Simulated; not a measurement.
# Single-point calculation of LaNiGe3

- system: LaNiGe3 (5 atoms in the cell)
- method: DFT, PBEsol, plane waves, PAW, no spin polarisation

The structure derives from a Materials Project entry. Figures and captions count atoms from 1; the log counts them from 0 in places.

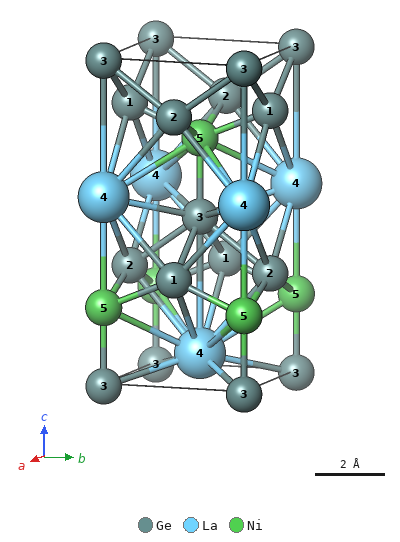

The structure as given in the input (ball-and-stick view of the cell 2 times as large as that of the calculation, set on its symmetry axes, seen slightly off an axis; atoms are numbered from 1 in the order of the input). An atom can appear more than once, as a periodic image.

### The input
```yaml
crystal:
  lattice:
    - [-2.1830632624, 2.1830632624, 4.8042436743]
    - [2.1830632624, -2.1830632624, 4.8042436743]
    - [2.1830632624, 2.1830632624, -4.8042436743]
  atoms:
    - { symbol: Ge, position: [0.829518969, 0.329518969, 0.5] }
    - { symbol: Ge, position: [0.329518969, 0.829518969, 0.5] }
    - { symbol: Ge, position: [0.9917217518, 0.9917217518, 0.0] }
    - { symbol: La, position: [0.5725726775, 0.5725726775, 0.0] }
    - { symbol: Ni, position: [0.2334653527, 0.2334653527, 0.0] }
basis:
  ecutwfc: "300 eV"
kpoints:
  mp_grid: { grid: [10, 10, 10] }
hamiltonian:
  xc: pbesol
scf:
  occupations: { method: gaussian, width: 0.05 }
output:
  forces: true
  eigenvalues: true
  stress: true
accuracy: high
```

Run as:
```bash
dft run input.yaml --threads 8 --pin off --max-ram 14336MiB --backend cpu --events-out ev --progress --plain --runs-dir out
```

### What the program printed
```
Warning: basis.ecutwfc = 300 eV is below the records' recommended 420 eV, and the density's cutoff is lower with it unless basis.ecutrho_ratio is high enough to keep the records' density cutoff: compare with a run at a higher cutoff
Engine: dft, x86_64-unknown-linux-gnu
Pseudopotentials: kind: paw
Pseudopotential: Ge, paw, valence charge 14, recommended cutoff 420 eV (normal), Ge.paw
Pseudopotential: La, paw, valence charge 11, recommended cutoff 420 eV (normal), La.paw
Pseudopotential: Ni, paw, valence charge 18, recommended cutoff 420 eV (normal), Ni.paw
Functional definition: PBEsol
  exchange = pbesol_x
  correlation = pbesol_c
Crystal: 5 atoms, lattice volume = 91.584 Å³
Basis set: ecut = 300 eV, 1073 PW (Γ), exchange–correlation on 80×80×80 points (8 copies of the dense FFT grid, shifted against one another)
Bands: 43, of which v1, the nominal top of the filled ones, is band 36 counted from 1 (35 counted from 0)
Symmetry: 8 space group operations
Space group: I4mm (ITA 107), of the structure as read, at distance tolerance 4.5e-5 Å
k-points: 102 of 1000 (time reversal used)
Non-local potential: Ge, projectors of the file, l = 0: 2, l = 1: 2, l = 2: 3, l = 3: 1
Non-local potential: La, projectors of the file, l = 0: 3, l = 1: 2, l = 2: 2, l = 3: 3
Non-local potential: Ni, projectors of the file, l = 0: 3, l = 1: 2, l = 2: 3, l = 3: 1
PAW form: soft (Blöchl's): semilocal exchange-correlation on the pseudo side does not see the compensation charge
PAW frozen core: Ge, regenerated for the run's functional, and the local potential with it (the file was generated under x = pbe(κ = 0.804, μ = 0.2195149727645171), c = pbe(β = 0.06672455060314922))
PAW frozen core: La, regenerated for the run's functional, and the local potential with it (the file was generated under x = pbe(κ = 0.804, μ = 0.2195149727645171), c = pbe(β = 0.06672455060314922))
PAW frozen core: Ni, regenerated for the run's functional, and the local potential with it (the file was generated under x = pbe(κ = 0.804, μ = 0.2195149727645171), c = pbe(β = 0.06672455060314922))
PAW one-centre angular grid: Ge, 590 points (default); XC on 64 Gauss nodes
PAW one-centre angular grid: La, 590 points (default); XC on 64 Gauss nodes
PAW one-centre angular grid: Ni, 590 points (default); XC on 64 Gauss nodes
Initial density: superposition of atomic densities (neutral atoms: chi_scale 0, normalization atom), corrected by the library's trained network
Initial wavefunctions: pseudopotential atomic-orbital guess
Functional: x = pbesol(κ = 0.804, μ = 0.12345679012345678), c = pbesol(β = 0.046)
SCF iter   1: F=—  HF=-24729.529999 eV  |F-HF|=—  |Δ(HF+E_count)|=         —  Δρ=1.47e-2  dr2=1.23e-1  ethr=1.77e-3  ⟨swp⟩=5.3  Hψ=14463  notcnv=0
preconditioner: auto → Kerker (q_TF=auto, 2.615 Å⁻¹)  [metal: Δε(μ)=0.020 eV  Ē_g=17.058 eV  σ=0.050 eV  W_gap=0.21  n_scr=30 (ndim 8)  ℏωp=30.3 eV  f_vac=0.000  D(μ)=1.72/eV (n_scr^D=10)]
SCF iter   2: F=—  HF=-24729.480606 eV  |F-HF|=—  |Δ(HF+E_count)|=   4.94e-2  Δρ=4.41e-3  dr2=1.20e-2  ethr=1.73e-4  ⟨swp⟩=2.0  Hψ=9230  notcnv=0  defer=202
SCF iter   3: F=—  HF=-24729.479014 eV  |F-HF|=—  |Δ(HF+E_count)|=   1.59e-3  Δρ=2.96e-3  dr2=6.18e-3  ethr=1.69e-5  ⟨swp⟩=1.0  Hψ=4148  notcnv=0  defer=202
SCF iter   4: F=—  HF=-24729.477591 eV  |F-HF|=—  |Δ(HF+E_count)|=   1.42e-3  Δρ=8.19e-4  dr2=5.08e-4  ethr=8.70e-6  ⟨swp⟩=2.0  Hψ=4879  notcnv=0  defer=202
SCF iter   5: F=—  HF=-24729.477527 eV  |F-HF|=—  |Δ(HF+E_count)|=   6.41e-5  Δρ=2.09e-4  dr2=5.57e-5  ethr=7.15e-7  ⟨swp⟩=2.2  Hψ=6860  notcnv=0  defer=202
SCF iter   6: F=—  HF=-24729.477513 eV  |F-HF|=—  |Δ(HF+E_count)|=   1.43e-5  Δρ=7.03e-5  dr2=6.76e-6  ethr=7.84e-8  ⟨swp⟩=2.0  Hψ=7084  notcnv=0  defer=202
SCF iter   7: F=—  HF=-24729.477512 eV  |F-HF|=—  |Δ(HF+E_count)|=   9.81e-7  Δρ=2.05e-5  dr2=5.17e-7  ethr=9.53e-9  ⟨swp⟩=2.0  Hψ=7350  notcnv=0  defer=202
iter 8 met the thresholds in force, and the SCF goes on for the forces or the stress (scf.convergence.dr2_threshold)
SCF iter   8: F=-24729.477511 eV  HF=-24729.477511 eV  |F-HF|=2.24e-8  |Δ(HF+E_count)|=   9.18e-8  Δρ=4.92e-6  dr2=3.38e-8  ethr=1.41e-10  ⟨swp⟩=8.0  Hψ=18684  notcnv=0
SCF iter   9: F=—  HF=-24729.477511 eV  |F-HF|=—  |Δ(HF+E_count)|=   7.76e-9  Δρ=1.47e-6  dr2=2.17e-9  ethr=4.76e-11  ⟨swp⟩=2.0  Hψ=6631  notcnv=0
SCF iter  10: F=—  HF=-24729.477511 eV  |F-HF|=—  |Δ(HF+E_count)|=  9.39e-10  Δρ=6.86e-7  dr2=3.80e-10  ethr=3.06e-12  ⟨swp⟩=2.0  Hψ=7259  notcnv=0
SCF iter  11: F=-24729.477511 eV  HF=-24729.477511 eV  |F-HF|=4.37e-11  |Δ(HF+E_count)|=  3.27e-10  Δρ=2.53e-7  dr2=6.97e-11  ethr=1.00e-12  ⟨swp⟩=5.0  Hψ=16916  notcnv=0
SCF 1 converged in 11 iterations: F = -24729.477511 eV  dr2 = 6.97e-11
  greatest PAW one-centre occupation: 1.003 electrons in one spin orbital (limit 2), on the Ni atom at site 4 (counted from 0), in its partial waves of l = 1
```

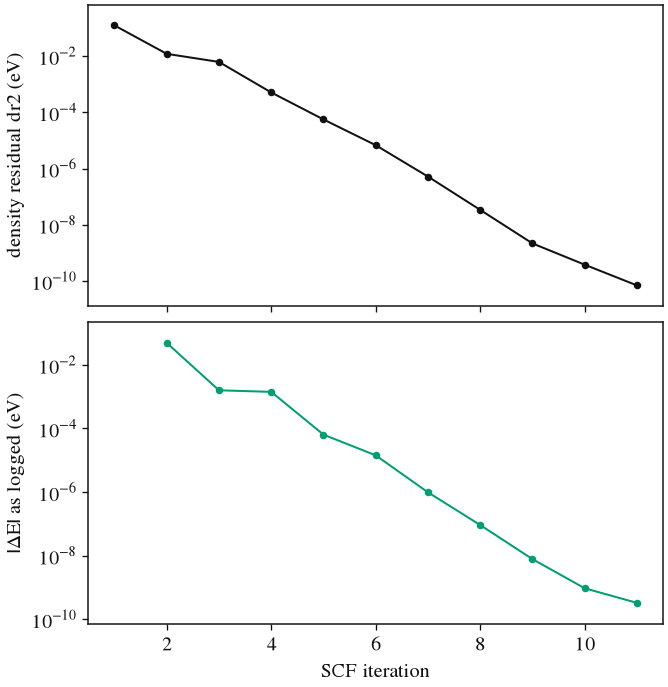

Convergence of the self-consistent field: density residual dr2 and size of the energy change against the SCF iteration. The residual falls at every step.

```
SCF converged after 11 iterations
Free energy (F): -24729.477511 eV
Harris-Foulkes:  -24729.477511 eV  (|F-HF|=4.37e-11)
Internal energy: -24729.475299 eV  (E = F + TS)
E sigma→0 (E₀):  -24729.476405 eV
Entropy (-TS):   -0.002213 eV (-0.443 meV/atom)
Fermi energy:    13.774775 eV
--- Per-component energies (eV) ---
  E_band       = -625.422346
  E_kinetic    = 816.497089
  E_local      = -11729.091522  (includes V_loc(G=0)·N_el)
  E_nonlocal   = 2013.150369
  E_hartree    = 5147.208171
  E_xc         = -451.405467
  E_vxc        = -455.585578  (∫ρ·V_xc dr)
  E_paw        = -12878.499478  (= ΣΔE_a)
  E_vpaw       = -1564.788364  (= ΣTr[D̂ρ^β])
  E_aug_tail   = -0.020231  (compensation charges beyond the density's cutoff)
  E_ewald      = -7650.434838
  E_core_change = 3.120607  (= ΣΔE_core)
  E_smearing   = -0.002213  (= −TS)
  E_closure    = -0.000000  (closes the sum)
  Σ components = -24729.477511   (vs F -24729.477511, Δ=0.00e0)
--- Forces (eV/Å), atoms counted from 1 ---
  atom   1  Ge    -0.00000000    -0.00000000    -0.00996723
  atom   2  Ge     0.00000000     0.00000000    -0.00996723
  atom   3  Ge    -0.00000000     0.00000000     0.01654534
  atom   4  La     0.00000000    -0.00000000     0.00893937
  atom   5  Ni    -0.00000000     0.00000000    -0.00555205
  max |Σ_I F_I| component: 1.81e-6 eV/Å
--- Stress (GPa, compression-positive) ---
        0.126167       0.000000      -0.000000
        0.000000       0.126167      -0.000000
       -0.000000       0.000000       0.167217
  P = ⅓ Tr σ = 0.1399 GPa (1.399 kbar)
--- Band table (eV; the first three rows and the last of 102) ---
  k-point 0: bands = ["-89.6238", "-50.1538", "-50.1538", "-50.1317", "-18.9293", "-11.0963", "-11.0956", "-11.0827", "-11.0827", "-11.0507", "-11.0001", "-10.9919", "-10.9750", "-10.9679", "-10.9647", "-10.9647", "-10.9463", "-10.9185", "-10.9185", "-10.9143", "-2.8398", "-2.6385", "-2.6385", "1.4096", "6.6354", "7.0789", "9.2184", "9.2184", "9.8348", "10.7057", "11.3455", "11.4117", "11.8961", "11.8961", "13.3576", "13.4495", "13.4495", "14.9668", "15.7087", "15.7518", "15.7518", "15.9325", "16.0122"]
  k-point 1: bands = ["-89.6238", "-50.1526", "-50.1526", "-50.1305", "-18.9265", "-11.1013", "-11.0890", "-11.0826", "-11.0743", "-11.0503", "-10.9952", "-10.9899", "-10.9808", "-10.9733", "-10.9633", "-10.9608", "-10.9460", "-10.9187", "-10.9164", "-10.9098", "-2.8343", "-2.6840", "-2.6623", "1.6053", "6.5841", "6.6050", "8.8995", "9.6218", "10.2527", "10.9951", "11.2850", "11.3833", "11.9170", "12.0234", "12.4558", "12.8634", "14.2386", "15.0277", "15.6877", "15.7368", "15.7499", "15.9453", "16.0197"]
  k-point 2: bands = ["-89.6238", "-50.1540", "-50.1540", "-50.1307", "-18.9198", "-11.1051", "-11.0847", "-11.0717", "-11.0635", "-11.0613", "-10.9941", "-10.9926", "-10.9897", "-10.9835", "-10.9621", "-10.9559", "-10.9487", "-10.9205", "-10.9200", "-10.9133", "-2.8299", "-2.7744", "-2.7259", "2.1341", "5.7912", "6.4056", "8.7067", "10.0395", "10.3410", "11.0488", "11.3186", "11.5605", "11.6237", "11.8058", "12.1744", "13.2350", "14.9490", "15.0891", "15.3511", "15.6854", "15.7360", "15.9246", "15.9542"]
  k-point 101: bands = ["-89.6238", "-50.1560", "-50.1560", "-50.1338", "-18.9269", "-11.1033", "-11.0939", "-11.0848", "-11.0848", "-11.0518", "-11.0022", "-11.0020", "-10.9765", "-10.9684", "-10.9684", "-10.9665", "-10.9425", "-10.9185", "-10.9185", "-10.9145", "-3.0821", "-2.6594", "-2.6594", "2.4389", "5.0265", "6.7484", "9.7214", "9.7214", "10.3099", "11.3762", "11.3762", "11.3763", "11.6471", "13.1780", "14.4054", "14.4054", "14.7438", "14.7827", "15.0111", "15.5309", "15.5309", "15.6764", "15.6853"]
```

### Summary

```csv
quantity,value
outcome,converged
space group (tolerance 0.01 Å),I4mm (107)
electrons treated,71
free energy,−24729.4775 eV
Fermi energy,13.775 eV
gap on the k-point mesh,none (metallic)
pressure,0.14 GPa
largest force (length of the vector),0.017 eV/Å
hardware,"8 threads of AMD EPYC (Zen 5), 32 GiB of memory available, shared host"
wall time,1.9 s (CPU time 13 s)
peak memory,0.65 GiB
```

### Notes

Settings chosen away from the usual ones: basis.ecutwfc set to 300 eV (from 420); accuracy set to high. These settings are looser than, or depart from, a standard set-up, so the numbers are not reference values for this system. The program warns: the cutoff is below the recommended one. The run has no spin polarisation, so a magnetic state may lie lower.
